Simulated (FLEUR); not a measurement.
**Energy of V along an even scaling of the cell**

System: V (Im-3m, 1 atom in the cell).
Method: Kohn-Sham DFT of a periodic cell, WC, all-electron, spin-polarised (FLEUR MaX-R8.1 (later development tree)).

The 5 runs differ only in the geometry, by an even scaling of the cell at fixed fractional positions. The structure derives from an entry of the Crystallography Open Database.

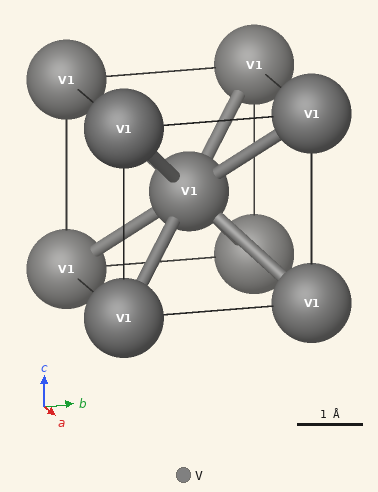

Figure 1. The structure of run 3 (ball-and-stick view of the cell 2 times as large as that of the calculation, set on its symmetry axes, seen slightly off an axis; atoms are numbered from 1 in the order of the input).

**Input of run 3**
```
<?xml version="1.0" encoding="UTF-8" standalone="no"?>
<fleurInput fleurInputVersion="0.39">
   <comment>
      V                                                                                                   
   </comment>
   <calculationSetup>
      <cutoffs Kmax="4.36" Gmax="13.5" GmaxXC="13.5" numbands="0"/>
      <scfLoop itmax="60" minDistance="0.00001" maxIterBroyd="15" imix="Anderson" alpha="0.05" precondParam="0.0" spinf="2.0" sdNocoIR="T"/>
      <coreElectrons ctail="T" frcor="F" kcrel="0" coretail_lmax="0"/>
      <xcFunctional name="wc" relativisticCorrections="F"/>
      <magnetism jspins="2"/>
      <soc l_soc="F" theta="0.0" phi="0.0" spav="F"/>
      <expertModes spex="0" secvar="F"/>
      <geometryOptimization l_f="F" forcealpha="1.0" forcemix="BFGS" epsdisp="0.00001" epsforce="0.00001"/>
      <ldaU l_linMix="F" mixParam="0.05" spinf="1.0"/>
   </calculationSetup>
   <cell>
      <bzIntegration valenceElectrons="13.0" mode="hist" fermiSmearingEnergy="0.00183747">
         <kPointListSelection listName="default-1"/>
         <!-- k-points included here -->
         <xi:include xmlns:xi="http://www.w3.org/2001/XInclude" href="kpts.xml"> </xi:include>
      </bzIntegration>
      <!-- symmetry operations included here -->
      <xi:include xmlns:xi="http://www.w3.org/2001/XInclude" href="sym.xml"> </xi:include>
      <bulkLattice scale="1.0000000000">
         <bravaisMatrix>
            <row-1>   -2.8617067567880099     2.8617067567880099     2.8617067567880099</row-1>
            <row-2>    2.8617067567880099    -2.8617067567880099     2.8617067567880099</row-2>
            <row-3>    2.8617067567880099     2.8617067567880099    -2.8617067567880099</row-3>
         </bravaisMatrix>
      </bulkLattice>
   </cell>
   <atomSpecies>
      <species name="Vanadium (2.000" element="V" atomicNumber="23">
         <mtSphere radius="2.25" gridPoints="761" logIncrement="0.016"/>
         <atomicCutoffs lmax="9" lnonsphr="7"/>
         <electronConfig flipSpins="F">
            <coreConfig>(1s1/2) (2s1/2) (2p1/2) (2p3/2)</coreConfig>
            <valenceConfig>(3s1/2) (3p1/2) (3p3/2) (4s1/2) (3d3/2) (3d5/2)</valenceConfig>
            <stateOccupation state="(3d3/2)" spinUp="0.7" spinDown="0.5"/>
            <stateOccupation state="(3d5/2)" spinUp="1.8" spinDown="0.0"/>
         </electronConfig>
         <energyParameters s="4" p="4" d="3" f="4"/>
         <lo type="SCLO" l="0" n="3" eDeriv="0"/>
         <lo type="SCLO" l="1" n="3" eDeriv="0"/>
         <lo type="SCLO" l="1" n="3" eDeriv="1"/>
         <lo type="SCLO" l="2" n="3" eDeriv="2"/>
         <lo type="SCLO" l="3" n="4" eDeriv="2"/>
      </species>
   </atomSpecies>
   <atomGroups>
      <atomGroup species="Vanadium (2.000">
         <relPos label="                   1">.0000000000 .0000000000 .0000000000</relPos>
         <force calculate="T" relaxXYZ="TTT"/>
      </atomGroup>
   </atomGroups>
   <output dos="F" band="F" slice="F">
      <checks vchk="F" cdinf="F"/>
      <bandDOS minEnergy="-.5*Htr" maxEnergy="0.5*Htr" sigma="0.015" storeEVData="T"/>
      <vacuumDOS vacdos="F" integ="F" star="F" nstars="0" locx1="0.0" locy1="0.0" locx2="0.0" locy2="0.0" nstm="0" tworkf="0.0"/>
      <unfoldingBand unfoldBand="F" supercellX="1" supercellY="1" supercellZ="1"/>
      <plotting iplot="0" polar="F">
         <plot TwoD="T" vec1="  1.0  0.0  0.0" vec2="  0.0  1.0  0.0" vec3="  0.0  0.0  1.0" zero="  0.0  0.0  0.0" file="plot"/>
      </plotting>
      <chargeDensitySlicing numkpt="0" minEigenval="0.0" maxEigenval="0.0" nnne="0" pallst="F"/>
      <specialOutput eonly="F"/>
      <moessbauerParams electricFieldGradient="T" isomerShift="T" coreHyperfine="T" valenceHyperfine="T"/>
      <magneticCircularDichroism mcd="F" energyLo="-10.0" energyUp="0.0"/>
   </output>
  <!-- We include the file relax.xml here to enable relaxations (see documentation) -->
  <xi:include xmlns:xi="http://www.w3.org/2001/XInclude" href="relax.xml"> <xi:fallback/> </xi:include>
</fleurInput>
```

Command:
```bash
inpgen -f crystal.txt -profile fastHighL; fleur_MPI
```

Lattice vectors (Å) and fractional positions of run 3:
```
  -1.514350    1.514350    1.514350
   1.514350   -1.514350    1.514350
   1.514350    1.514350   -1.514350
V   0.000000  0.000000  0.000000
```

Run 2 has the same physical settings and fractional positions; its lattice vectors (Å) are:
```
  -1.493883    1.493883    1.493883
   1.493883   -1.493883    1.493883
   1.493883    1.493883   -1.493883
```

**Results, with one run withheld**

| run | volume per atom (Å³) | free energy per atom, from the lowest run given (meV) |
| --- | --- | --- |
| 1 | 13.058 | 0.00 |
| 2 | 13.336 | ? |
| 3 | 13.891 | 34.66 |
| 4 | 14.447 | 84.62 |
| 5 | 14.725 | 116.18 |

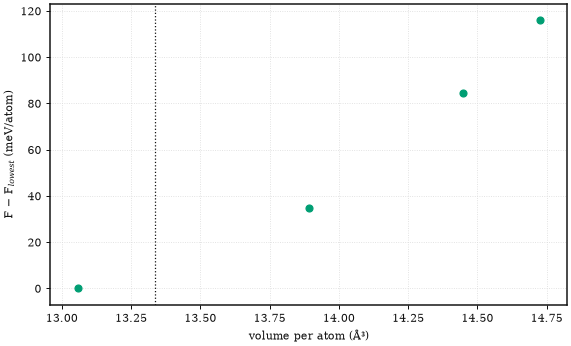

Figure 2. Free energy per atom of the runs given; the dotted line marks run 2.

What should run 2 give?

A quadratic polynomial in V^(−2/3) (the Birch–Murnaghan form), fitted to the 4 runs given, misses them by at most 0.03 meV per atom. With x = V^(−2/3) − 0.17211 Å⁻², it reads F = 43.369 − 9775.6 x + 5.475e+05 x² (meV per atom). At run 2 it gives 5.40 meV per atom, and the run itself gives 5.42. The fit has no minimum inside this range.

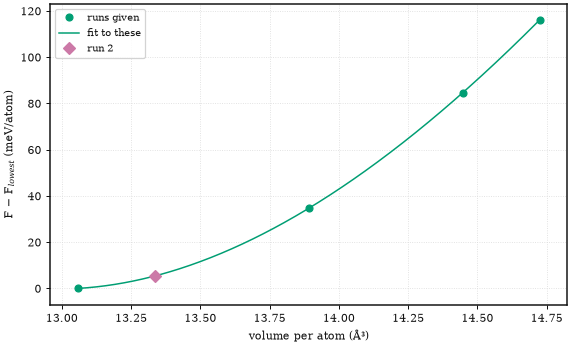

Figure 3. The fit and the withheld run.

**Output (run 2)**
```
Welcome to FLEUR        (www.flapw.de)
      MaX-Release 8.1          (www.max-centre.eu)

 ========== k-point set info ==========
 Selected k-point list: default-1
 k-point list type: mesh
 12 x 12 x 12
 Number of k points: 72

 ------------Calculation Setup---------------------------
 Number of MPI-tasks      :            1
 Number of PE/node        :            1
 Number of OMP-threads    :            1
 Most efficient MPI parallelization for:
           1           2           3           4           6           8           9          12          18          24          36          72
 Additional eigenvalue parallelization possible
 Number of basis functions:          175
 Approximate size of matrices (H+S) per k-point:         0.000 GB
 --------------------------------------------------------

 Iteration:     1   Distance:      29.66257460 me/bohr^3

 Iteration:     2   Distance:      28.39315626 me/bohr^3

 Iteration:     3   Distance:      13.01558736 me/bohr^3

 Iteration:     4   Distance:       4.81820170 me/bohr^3

 Iteration:     5   Distance:       2.65137124 me/bohr^3

 Iteration:     6   Distance:       4.08268484 me/bohr^3

 Iteration:     7   Distance:       2.10513831 me/bohr^3

 Iteration:     8   Distance:       2.45862131 me/bohr^3

 Iteration:     9   Distance:       0.93902105 me/bohr^3

 Iteration:    10   Distance:       0.99980267 me/bohr^3

 Iteration:    11   Distance:       0.22745908 me/bohr^3

 Iteration:    12   Distance:       0.20298536 me/bohr^3

 Iteration:    13   Distance:       0.20482771 me/bohr^3

 Iteration:    14   Distance:       0.12058461 me/bohr^3

 Iteration:    15   Distance:       0.09221900 me/bohr^3

 Iteration:    16   Distance:       0.09164988 me/bohr^3

 Iteration:    17   Distance:       0.07886250 me/bohr^3

 Iteration:    18   Distance:       0.06519516 me/bohr^3

 Iteration:    19   Distance:       0.06557070 me/bohr^3

 Iteration:    20   Distance:       0.04987581 me/bohr^3

 Iteration:    21   Distance:       0.02536321 me/bohr^3

 Iteration:    22   Distance:       0.01232932 me/bohr^3

 Iteration:    23   Distance:       0.02535515 me/bohr^3

 Iteration:    24   Distance:       0.01195760 me/bohr^3

 Iteration:    25   Distance:       0.00534401 me/bohr^3

 Iteration:    26   Distance:       0.00193626 me/bohr^3

 Iteration:    27   Distance:       0.00015262 me/bohr^3

 Iteration:    28   Distance:       0.00001217 me/bohr^3

 Iteration:    29   Distance:       0.00011644 me/bohr^3

 Iteration:    30   Distance:       0.00011559 me/bohr^3

 Iteration:    31   Distance:       0.00009504 me/bohr^3

 Iteration:    32   Distance:       0.00004133 me/bohr^3

 Iteration:    33   Distance:       0.00000932 me/bohr^3

 ********************************************************************
 Run finished successfully
 Stop message:
   all done
 ********************************************************************
```

Timing: 5 timed runs behind this (WC equation of state) took 28 to 35 s of wall time each (median 32 s), on one thread of Arm Neoverse V2. The hosts were shared with other jobs, which can slow a run.
